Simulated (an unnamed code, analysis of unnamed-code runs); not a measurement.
# Al2O3 (R-3c): O_i (8-fold void), q = −1

One charge state (−1) of a self-interstitial in Al2O3 (R-3c), run in a cell of 80 host atoms with 1 O put in.

Program: the unnamed code. Level of theory: plane-wave PAW DFT, PBE; relaxation and single points of a defect supercell at fixed charge in a uniform background. Results are calculated unless marked as measured.

### 1. The starting structure

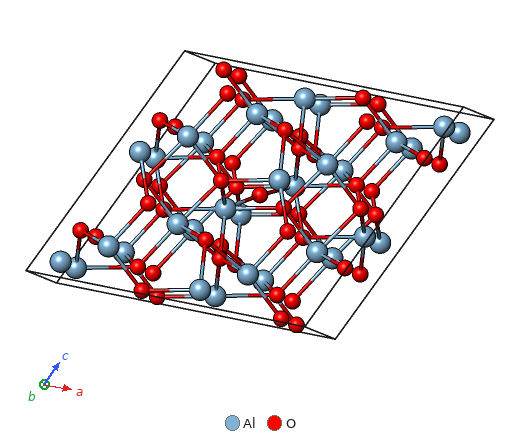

The cell as given, from a free direction (aluminium light blue, oxygen red). Bonds to atoms that aren't drawn are left out.

The cell holds 81 atoms: 32 Al and 49 O. Cell: a = 10.361 Å, b = 10.361 Å, c = 10.361 Å, α = 55.3°, β = 55.3°, γ = 55.3°. It derives from Al2O3 (space group R-3c). Nearest the centre at fractional (0.495, 0.496, 0.009): O81 at 0.00 Å, Al63 at 1.94 Å, Al12 at 1.94 Å, O47 at 1.94 Å, O10 at 1.94 Å, O28 at 2.00 Å, O59 at 2.00 Å, O75 at 2.05 Å. The cell carries charge −1.

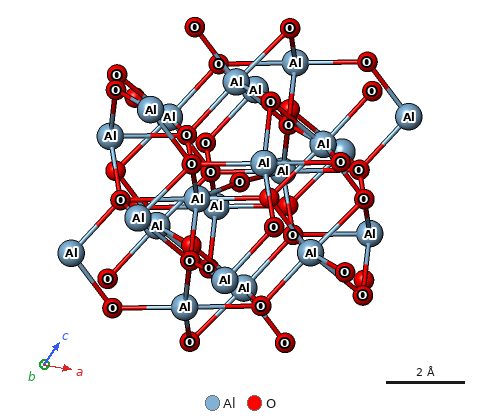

The atoms within 5 Å of the centre.

The host's dielectric constants go in as inputs: (3.29, 3.29, 3.26) for the electrons alone, (9.66, 9.66, 11.75) with the ions, from a response run on this crystal (DFPT, PBEsol) at that run's own cell.

The cell's shortest repeat is 9.6 Å.

The total moment is held at 1 μB.

### 2. Relaxation, PBE

Each atom starts 0.05 Å or so off its site in a random direction. Forces are taken at the zone centre alone. The cell holds 1 electron more than the neutral one, with a uniform background that keeps it neutral on the whole. The electron count is odd, so at least one spin is unpaired; this run locks the moment at 1 μB.

qm1_M1.relax_smeared/input.yaml reads:

```yaml
crystal:
  lattice:
    - [4.80788353, 2.77583285, 8.7484142]
    - [-4.80788353, 2.77583285, 8.7484142]
    - [0.0, -5.5516657, 8.7484142]
  atoms:
    - { symbol: Al, position: [0.32394385, 0.32394385, 0.32394385] }
    - { symbol: Al, position: [0.42605615, 0.42605615, 0.42605615] }
    - { symbol: Al, position: [0.07394385, 0.07394385, 0.07394385] }
    - { symbol: Al, position: [0.17605615, 0.17605615, 0.17605615] }
    - { symbol: O, position: [0.22192543, 0.02807457, 0.375] }
    - { symbol: O, position: [0.47192543, 0.125, 0.27807457] }
    - { symbol: O, position: [0.02807457, 0.375, 0.22192543] }
    - { symbol: O, position: [0.375, 0.22192543, 0.02807457] }
    - { symbol: O, position: [0.125, 0.27807457, 0.47192543] }
    - { symbol: O, position: [0.27807457, 0.47192543, 0.125] }
    - { symbol: Al, position: [0.32394385, 0.32394385, 0.82394385] }
    - { symbol: Al, position: [0.42605615, 0.42605615, 0.92605615] }
    - { symbol: Al, position: [0.07394385, 0.07394385, 0.57394385] }
    - { symbol: Al, position: [0.17605615, 0.17605615, 0.67605615] }
    - { symbol: O, position: [0.22192543, 0.02807457, 0.875] }
    - { symbol: O, position: [0.47192543, 0.125, 0.77807457] }
    - { symbol: O, position: [0.02807457, 0.375, 0.72192543] }
    - { symbol: O, position: [0.375, 0.22192543, 0.52807457] }
    - { symbol: O, position: [0.125, 0.27807457, 0.97192543] }
    - { symbol: O, position: [0.27807457, 0.47192543, 0.625] }
    - { symbol: Al, position: [0.32394385, 0.82394385, 0.32394385] }
    - { symbol: Al, position: [0.42605615, 0.92605615, 0.42605615] }
    - { symbol: Al, position: [0.07394385, 0.57394385, 0.07394385] }
    - { symbol: Al, position: [0.17605615, 0.67605615, 0.17605615] }
    - { symbol: O, position: [0.22192543, 0.52807457, 0.375] }
    - { symbol: O, position: [0.47192543, 0.625, 0.27807457] }
    - { symbol: O, position: [0.02807457, 0.875, 0.22192543] }
    - { symbol: O, position: [0.375, 0.72192543, 0.02807457] }
    - { symbol: O, position: [0.125, 0.77807457, 0.47192543] }
    - { symbol: O, position: [0.27807457, 0.97192543, 0.125] }
    - { symbol: Al, position: [0.32394385, 0.82394385, 0.82394385] }
    - { symbol: Al, position: [0.42605615, 0.92605615, 0.92605615] }
    - { symbol: Al, position: [0.07394385, 0.57394385, 0.57394385] }
    - { symbol: Al, position: [0.17605615, 0.67605615, 0.67605615] }
    - { symbol: O, position: [0.22192543, 0.52807457, 0.875] }
    - { symbol: O, position: [0.47192543, 0.625, 0.77807457] }
    - { symbol: O, position: [0.02807457, 0.875, 0.72192543] }
    - { symbol: O, position: [0.375, 0.72192543, 0.52807457] }
    - { symbol: O, position: [0.125, 0.77807457, 0.97192543] }
    - { symbol: O, position: [0.27807457, 0.97192543, 0.625] }
    - { symbol: Al, position: [0.82394385, 0.32394385, 0.32394385] }
    - { symbol: Al, position: [0.92605615, 0.42605615, 0.42605615] }
    - { symbol: Al, position: [0.57394385, 0.07394385, 0.07394385] }
    - { symbol: Al, position: [0.67605615, 0.17605615, 0.17605615] }
    - { symbol: O, position: [0.72192543, 0.02807457, 0.375] }
    - { symbol: O, position: [0.97192543, 0.125, 0.27807457] }
    - { symbol: O, position: [0.52807457, 0.375, 0.22192543] }
    - { symbol: O, position: [0.875, 0.22192543, 0.02807457] }
    - { symbol: O, position: [0.625, 0.27807457, 0.47192543] }
    - { symbol: O, position: [0.77807457, 0.47192543, 0.125] }
    - { symbol: Al, position: [0.82394385, 0.32394385, 0.82394385] }
    - { symbol: Al, position: [0.92605615, 0.42605615, 0.92605615] }
    - { symbol: Al, position: [0.57394385, 0.07394385, 0.57394385] }
    - { symbol: Al, position: [0.67605615, 0.17605615, 0.67605615] }
    - { symbol: O, position: [0.72192543, 0.02807457, 0.875] }
    - { symbol: O, position: [0.97192543, 0.125, 0.77807457] }
    - { symbol: O, position: [0.52807457, 0.375, 0.72192543] }
    - { symbol: O, position: [0.875, 0.22192543, 0.52807457] }
    - { symbol: O, position: [0.625, 0.27807457, 0.97192543] }
    - { symbol: O, position: [0.77807457, 0.47192543, 0.625] }
    - { symbol: Al, position: [0.82394385, 0.82394385, 0.32394385] }
    - { symbol: Al, position: [0.92605615, 0.92605615, 0.42605615] }
    - { symbol: Al, position: [0.57394385, 0.57394385, 0.07394385] }
    - { symbol: Al, position: [0.67605615, 0.67605615, 0.17605615] }
    - { symbol: O, position: [0.72192543, 0.52807457, 0.375] }
    - { symbol: O, position: [0.97192543, 0.625, 0.27807457] }
    - { symbol: O, position: [0.52807457, 0.875, 0.22192543] }
    - { symbol: O, position: [0.875, 0.72192543, 0.02807457] }
    - { symbol: O, position: [0.625, 0.77807457, 0.47192543] }
    - { symbol: O, position: [0.77807457, 0.97192543, 0.125] }
    - { symbol: Al, position: [0.82394385, 0.82394385, 0.82394385] }
    - { symbol: Al, position: [0.92605615, 0.92605615, 0.92605615] }
    - { symbol: Al, position: [0.57394385, 0.57394385, 0.57394385] }
    - { symbol: Al, position: [0.67605615, 0.67605615, 0.67605615] }
    - { symbol: O, position: [0.72192543, 0.52807457, 0.875] }
    - { symbol: O, position: [0.97192543, 0.625, 0.77807457] }
    - { symbol: O, position: [0.52807457, 0.875, 0.72192543] }
    - { symbol: O, position: [0.875, 0.72192543, 0.52807457] }
    - { symbol: O, position: [0.625, 0.77807457, 0.97192543] }
    - { symbol: O, position: [0.77807457, 0.97192543, 0.625] }
    - { symbol: O, position: [0.494839, 0.495925, 0.009237] }
  host:
    repeats: [2, 2, 2]
    atoms:
      - { symbol: Al, position: [0.64788771, 0.64788771, 0.64788771] }
      - { symbol: Al, position: [0.85211229, 0.85211229, 0.85211229] }
      # ... 8 more atoms of the perfect host
total_charge: -1
basis:
  ecutwfc: 420
  xc_grid: 2
hamiltonian:
  xc: pbe
  pseudopotentials: { kind: paw, paw: { folder: soft_1 } }
kpoints:
  mp_grid: { grid: [1, 1, 1] }
magnetization:
  spin_polarized: true
  initial_magnetization: 1
  spin_locking: { lock_magnetization: hard }
scf:
  occupations: { method: fermi_dirac, width: 0.01 }
  max_iter: 60
output:
  forces: true
  charged_corrections:
    epsilon: [3.29, 3.29, 3.26]
    static_epsilon: [9.66, 9.66, 11.75]
    defect_position: [0.494839, 0.495925, 0.009237]
relax:
  f_tol: 0.01
  max_steps: 80
  random_displacement: { amplitude: 0.05, seed: 7954 }
checkpoint:
  write: "../qm1_M1.relax_smeared.run"
  compress: false
  write_wavefunctions: true
  write_every: 100000
```

On the command line:

```
$ dft run input.yaml --threads 4 --pin off --max-ram 7536MiB --backend cpu --events-out ev --progress --plain --runs-dir out
```

Numbers of over 12 decimals in the logs are rounded to 6 here.

The program printed:

```text
[... repeated set-up lines and file paths are left out, and long positions are rounded to six places ...]
Engine: dft, aarch64-unknown-linux-gnu
Pseudopotentials: kind: paw
Pseudopotential: Al, paw, valence charge 3, recommended cutoff 420 eV (normal), soft_1/Al.paw
Pseudopotential: O, paw, valence charge 6, recommended cutoff 420 eV (normal), soft_1/O.paw
Functional definition: PBE
  parameter kappa = 0.804
  parameter beta = 0.066725
  exchange = pbe_x(kappa = kappa, mu = beta*pi^2/3)
  correlation = pbe_c(beta = beta)
Crystal: 81 atoms, lattice volume = 700.532 Å³
Basis set: ecut = 420 eV, 13721 PW (Γ), exchange–correlation on 144×144×144 points (8 copies of the dense FFT grid, shifted against one another)
Bands: 277, of which v1, the nominal top of the filled ones, is band 196 counted from 1 (195 counted from 0)
Symmetry: 1 space group operations
k-points: 1
Non-local potential: Al, projectors of the file, l = 0: 2, l = 1: 2, l = 2: 1
Non-local potential: O, projectors of the file, l = 0: 2, l = 1: 2, l = 2: 1
PAW form: soft (Blöchl's): semilocal exchange-correlation on the pseudo side does not see the compensation charge
PAW one-centre angular grid: Al, 110 points (default); XC on 64 Gauss nodes
PAW one-centre angular grid: O, 110 points (default); XC on 64 Gauss nodes
Initial density: superposition of atomic densities (chi_scale 0.1, normalization cell, long waves kept (reshape's long-wave potential 0.18 eV rms))
Starting moments: Σ|m| = 1 μB on 81 of 81 sites
Initial wavefunctions: pseudopotential atomic-orbital guess
Functional: x = pbe(κ = 0.804, μ = 0.219515), c = pbe(β = 0.066725)
SCF iter   1: F=—  HF=-45127.475913 eV  |F-HF|=—  |Δ(HF+E_count)|=         —  Δρ=6.40e-2 (↑6.40e-2 ↓6.37e-2)  dr2=1.04e2  dr2_m=8.88e-1  M=1.000 μB ∫|m|=1.026 μB  β_m=0.30  ethr=3.10e-3  ⟨swp⟩=6.0  Hψ=2346  notcnv=0  defer=82
preconditioner: auto → Resta (q_TF=auto, 2.476 Å⁻¹)  ε∞=3.4  [insulator: Δε(μ)=0.127 eV  Ē_g=17.961 eV  σ=0.010 eV  W_gap=1.00  n_scr=174 (ndim 8)  ℏωp=27.7 eV  f_vac=0.000  D(μ)=0.35/eV (n_scr^D=0)  ε∞_Penn≈3.4]
spin=Collinear: Resta preconditioning applied to the charge; magnetization (m = ρ↑ − ρ↓) channel mixes plain (no charge-response kernel on spin).
SCF iter   2: F=—  HF=-45106.300994 eV  |F-HF|=—  |Δ(HF+E_count)|=    2.12e1  Δρ=3.13e-2 (↑3.10e-2 ↓3.13e-2)  dr2=2.53e1  dr2_m=4.62e-1  M=1.000 μB ∫|m|=1.030 μB  β_m=0.43  ethr=3.10e-3  ⟨swp⟩=2.0  Hψ=1010  notcnv=0  defer=154
SCF iter   3: F=—  HF=-45100.762360 eV  |F-HF|=—  |Δ(HF+E_count)|=    5.54e0  Δρ=1.36e-2 (↑1.30e-2 ↓1.36e-2)  dr2=2.32e0  dr2_m=8.80e-2  M=1.000 μB ∫|m|=1.105 μB  β_m=0.70  ethr=3.10e-3  ⟨swp⟩=3.5  Hψ=799  notcnv=0  defer=154
SCF iter   4: F=—  HF=-45100.743508 eV  |F-HF|=—  |Δ(HF+E_count)|=   1.89e-2  Δρ=1.82e-3 (↑1.82e-3 ↓1.80e-3)  dr2=5.66e-2  dr2_m=1.25e-3  M=1.000 μB ∫|m|=1.108 μB  β_m=0.64  ethr=5.93e-4  ⟨swp⟩=2.5  Hψ=989  notcnv=0  defer=154
SCF iter   5: F=—  HF=-45100.744032 eV  |F-HF|=—  |Δ(HF+E_count)|=   5.23e-4  Δρ=6.40e-4 (↑5.09e-4 ↓6.40e-4)  dr2=4.81e-3  dr2_m=1.97e-4  M=1.000 μB ∫|m|=1.102 μB  β_m=0.70  ethr=1.45e-5  ⟨swp⟩=2.5  Hψ=832  notcnv=0  defer=154
SCF iter   6: F=—  HF=-45100.748516 eV  |F-HF|=—  |Δ(HF+E_count)|=   4.48e-3  Δρ=2.63e-4 (↑2.03e-4 ↓2.63e-4)  dr2=7.81e-4  dr2_m=6.69e-5  M=1.000 μB ∫|m|=1.095 μB  β_m=0.85  ethr=1.23e-6  ⟨swp⟩=2.0  Hψ=870  notcnv=0  defer=154
SCF iter   7: F=—  HF=-45100.750202 eV  |F-HF|=—  |Δ(HF+E_count)|=   1.69e-3  Δρ=1.17e-4 (↑1.12e-4 ↓1.17e-4)  dr2=2.59e-4  dr2_m=5.12e-6  M=1.000 μB ∫|m|=1.094 μB  β_m=0.76  ethr=2.00e-7  ⟨swp⟩=2.0  Hψ=800  notcnv=0  defer=154
SCF iter   8: F=—  HF=-45100.750200 eV  |F-HF|=—  |Δ(HF+E_count)|=   2.69e-6  Δρ=9.25e-5 (↑2.83e-5 ↓9.25e-5)  dr2=3.98e-5  dr2_m=1.38e-5  M=1.000 μB ∫|m|=1.094 μB  β_m=0.88  ethr=6.63e-8  ⟨swp⟩=2.0  Hψ=780  notcnv=0  defer=154
SCF iter   9: F=—  HF=-45100.750217 eV  |F-HF|=—  |Δ(HF+E_count)|=   1.70e-5  Δρ=6.50e-5 (↑1.56e-5 ↓6.50e-5)  dr2=1.34e-5  dr2_m=7.43e-6  M=1.000 μB ∫|m|=1.095 μB  β_m=0.94  ethr=1.02e-8  ⟨swp⟩=2.5  Hψ=749  notcnv=0  defer=154
SCF iter  10: F=—  HF=-45100.750232 eV  |F-HF|=—  |Δ(HF+E_count)|=   1.55e-5  Δρ=6.29e-5 (↑3.00e-5 ↓6.29e-5)  dr2=2.76e-5  dr2_m=4.89e-6  M=1.000 μB ∫|m|=1.095 μB  β_m=0.84  ethr=3.42e-9  ⟨swp⟩=3.0  Hψ=947  notcnv=0  defer=154
SCF iter  11: F=—  HF=-45100.750235 eV  |F-HF|=—  |Δ(HF+E_count)|=   2.79e-6  Δρ=1.94e-5 (↑8.90e-6 ↓1.94e-5)  dr2=2.24e-6  dr2_m=5.62e-7  M=1.000 μB ∫|m|=1.095 μB  β_m=0.92  ethr=6.39e-10  ⟨swp⟩=2.0  Hψ=1853  notcnv=0
SCF iter  12: F=-45100.750237 eV  HF=-45100.750237 eV  |F-HF|=5.60e-7  |Δ(HF+E_count)|=   2.15e-6  Δρ=7.23e-6 (↑6.46e-6 ↓7.23e-6)  dr2=7.73e-7  dr2_m=2.73e-8  M=1.000 μB ∫|m|=1.095 μB  ethr=5.74e-10  ⟨swp⟩=4.0  Hψ=1639  notcnv=0
SCF 1 converged in 12 iterations: F = -45100.750237 eV  dr2 = 7.73e-7
  greatest PAW one-centre occupation: 0.901 electrons in one spin orbital (limit 2), on the O atom at site 80 (counted from 0), in its partial waves of l = 0
relax step   1: F+E_penalty+E_count = -45100.75023668 eV  Δ(F+E_penalty+E_count) = +0.000e0 eV  max|allowed force component| = 5.811e0 eV/Å  Δτ_max = 0.0000 Å  (12 SCF iters, dr2 threshold 2.50e-6 eV, accepted)
[...]
relax step  16: F+E_penalty+E_count = -45106.94150494 eV  Δ(F+E_penalty+E_count) = +8.349e-2 eV  max|allowed force component| = 2.324e0 eV/Å  Δτ_max = 0.1936 Å  (6 SCF iters, dr2 threshold 1.00e-4 eV, rejected (line search))
relax step  17: F+E_penalty+E_count = -45107.18139970 eV  Δ(F+E_penalty+E_count) = -1.564e-1 eV  max|allowed force component| = 5.499e-1 eV/Å  Δτ_max = 0.0968 Å  (9 SCF iters, accepted)
relax step  18: F+E_penalty+E_count = -45107.29571210 eV  Δ(F+E_penalty+E_count) = -1.143e-1 eV  max|allowed force component| = 3.023e-1 eV/Å  Δτ_max = 0.0980 Å  (6 SCF iters, dr2 threshold 1.00e-4 eV, accepted)
relax step  19: F+E_penalty+E_count = -45107.36548016 eV  Δ(F+E_penalty+E_count) = -6.977e-2 eV  max|allowed force component| = 2.876e-1 eV/Å  Δτ_max = 0.1500 Å  (7 SCF iters, dr2 threshold 2.76e-5 eV, accepted)
relax step  20: F+E_penalty+E_count = -45107.36883131 eV  Δ(F+E_penalty+E_count) = -3.351e-3 eV  max|allowed force component| = 5.329e-1 eV/Å  Δτ_max = 0.1953 Å  (7 SCF iters, dr2 threshold 2.50e-5 eV, accepted)
relax step  21: F+E_penalty+E_count = -45107.40839284 eV  Δ(F+E_penalty+E_count) = -3.956e-2 eV  max|allowed force component| = 7.507e-2 eV/Å  Δτ_max = 0.0635 Å  (5 SCF iters, dr2 threshold 1.00e-4 eV, accepted)
relax step  22: F+E_penalty+E_count = -45107.40979338 eV  Δ(F+E_penalty+E_count) = -1.401e-3 eV  max|allowed force component| = 1.172e-2 eV/Å  Δτ_max = 0.0121 Å  (6 SCF iters, dr2 threshold 3.52e-7 eV, accepted)
[...]
relax step  23: F+E_penalty+E_count = -45107.40982268 eV  Δ(F+E_penalty+E_count) = -2.930e-5 eV  max|allowed force component| = 5.983e-3 eV/Å  Δτ_max = 0.0013 Å  (5 SCF iters, accepted)
NSCF: frozen V_eff on 1 k-points
the band table was solved once a step of the walk had ended and its energy, with any forces and stress, was formed, with the checks that follow a solve (2670 applications of the Hamiltonian). They found nothing against the state; [...]
SCF converged after 5 iterations
Magnetization: 1.0000 μB (196.0000 up, 195.0000 down)
Absolute magnetization: 1.1052 μB (∫|ρ↑−ρ↓|, with the PAW one-centre terms)
Spin contamination: 0.0029 ħ² per cell (⟨S²⟩ above its minimum at these occupations)
Per-site moments (μB) at R_I (Å): [(-0.000112628, 0.771917), (0.00159173, 0.757326), (-5.48107168212224e-5, 0.769901), [... 78 left out ...]
Free energy (F): -45107.409823 eV
Harris-Foulkes:  -45107.409823 eV  (|F-HF|=1.19e-8)
Internal energy: -45107.409823 eV  (E = F + TS)
E sigma→0 (E₀):  -45107.409823 eV
Fermi energy:    10.161112 (↑ 11.405966, ↓ 9.561808) eV
--- Per-component energies (eV) ---
  E_band       = 481.669374
  E_kinetic    = 9291.925813
  E_local      = -16153.656297  (includes V_loc(G=0)·N_el)
  E_nonlocal   = 2859.972608
  E_hartree    = 6148.951527
  E_xc         = -4811.275000
  E_vxc        = -5542.635295  (∫ρ·V_xc dr)
  E_paw        = -23023.332912  (= ΣΔE_a)
  E_vpaw       = -2271.878415  (= ΣTr[D̂ρ^β])
  E_aug_tail   = 0.038707  (compensation charges beyond the density's cutoff)
  E_ewald      = -19420.034268
  E_smearing   = -0.000000  (= −TS)
  E_closure    = -0.000000  (closes the sum)
  E_deformation_potential = -18.280381  (in the stress; not in F)
  Σ components = -45107.409823   (vs F -45107.409823, Δ=0.00e0)
--- Forces (eV/Å), atoms counted from 1 ---
  atom   1  Al     0.00066087     0.00168667    -0.00019024
  atom   2  Al    -0.00009886     0.00000056    -0.00073899
  [... 7 atoms left out ...]
  atom  10  O     -0.00097813    -0.00015293    -0.00050815
  [... 1 atom left out ...]
  atom  12  Al     0.00339030    -0.00017206     0.00274226
  [... 15 atoms left out ...]
  atom  28  O     -0.00016454     0.00022868     0.00000197
  [... 7 atoms left out ...]
  atom  36  O     -0.00042224     0.00066368    -0.00038959
  [... 10 atoms left out ...]
  atom  47  O     -0.00081813    -0.00215161     0.00269585
  [... 11 atoms left out ...]
  atom  59  O      0.00250267     0.00158633    -0.00598327
  [... 3 atoms left out ...]
  atom  63  Al     0.00146698    -0.00052567    -0.00306892
  [... 11 atoms left out ...]
  atom  75  O      0.00055591     0.00106907     0.00126346
  [... 5 atoms left out ...]
  atom  81  O     -0.00311416    -0.00051754     0.00398857
  max |Σ_I F_I| component: 1.30e-5 eV/Å
--- Charged-cell corrections in eV (Makov–Payne, q = -1.000 e, ε = [9.660, 9.660, 11.750]) ---
  F (periodic)     = -45107.409823  (uncorrected; the corrections below are reported, never added to it)
  E_corr1          = +0.227064  (monopole, q²α_M/2ε̄L, of the cell on which ε is isotropic)
  F Makov-Payne    = -45107.182759  (F + E_corr1; no measured alignment; for a localised charge, not one spread in a band: unchecked)
  no potential alignment in this run, which stands beside a crystal: run the host's input off dft write-host-input, and read the two finished runs by dft place-levels (neither reads a slab, a wire or a sheet, whose cell leaves a vacuum)
--- Band table (eV) ---
  k-point 0 ↑: bands = ["-11.6790", "-10.9940", "-10.6752", "-10.6011", [... 269 left out ...] "20.3822", "20.4061", "20.4293", "20.5358"]
  k-point 0 ↓: bands = ["-11.6064", "-10.6926", "-10.6443", "-10.5907", [... 269 left out ...] "20.3912", "20.4120", "20.4300", "20.5380"]
--- Relaxed structure (23 steps of the walk, 21 accepted, 0 SCFs on fresh bases) ---
  F+E_penalty+E_count = -45107.40982268 eV   max|allowed force component| = 5.983e-3 eV/Å
  atoms:
    - { symbol: Al, position: [0.321246, 0.328036, 0.328495] }
    - { symbol: Al, position: [0.424767, 0.429528, 0.433447] }
    [... 7 atoms left out ...]
    - { symbol: O, position: [0.269114, 0.474462, 0.131717] }
    [... 1 atom left out ...]
    - { symbol: Al, position: [0.433609, 0.423397, 0.931263] }
    [... 15 atoms left out ...]
    - { symbol: O, position: [0.374053, 0.720410, 0.030660] }
    [... 7 atoms left out ...]
    - { symbol: O, position: [0.470943, 0.628421, 0.775406] }
    [... 10 atoms left out ...]
    - { symbol: O, position: [0.522588, 0.376995, 0.247468] }
    [... 11 atoms left out ...]
    - { symbol: O, position: [0.659685, 0.238951, 0.889534] }
    [... 3 atoms left out ...]
    - { symbol: Al, position: [0.574008, 0.571657, 0.074578] }
    [... 11 atoms left out ...]
    - { symbol: O, position: [0.731734, 0.547129, 0.865539] }
    [... 5 atoms left out ...]
    - { symbol: O, position: [0.588078, 0.363482, 0.014085] }
```

Run time: 3.9 min. Hardware: 4 threads of Arm Neoverse V1, shared host; peak memory 1.5 GiB; 15 min of CPU time.

(Part 1 of 2 ends here.)

[Logs are printed without paths, hosts, clocks, repeated set-up lines and the standing remarks that a program may print on its own settings, such as how far it seeks lower states.]

[Hosts, paths, dates, database ids (printed as entryN), source tags and the programs' standing remarks are cut or masked in the printed files.]

[A defect's name tells the site on which it was built; relaxed atoms can leave that site.]

[For some hosts the program warned that the k-mesh of the response run may be too coarse for force constants and the static dielectric constant; such warnings are not shown here.]
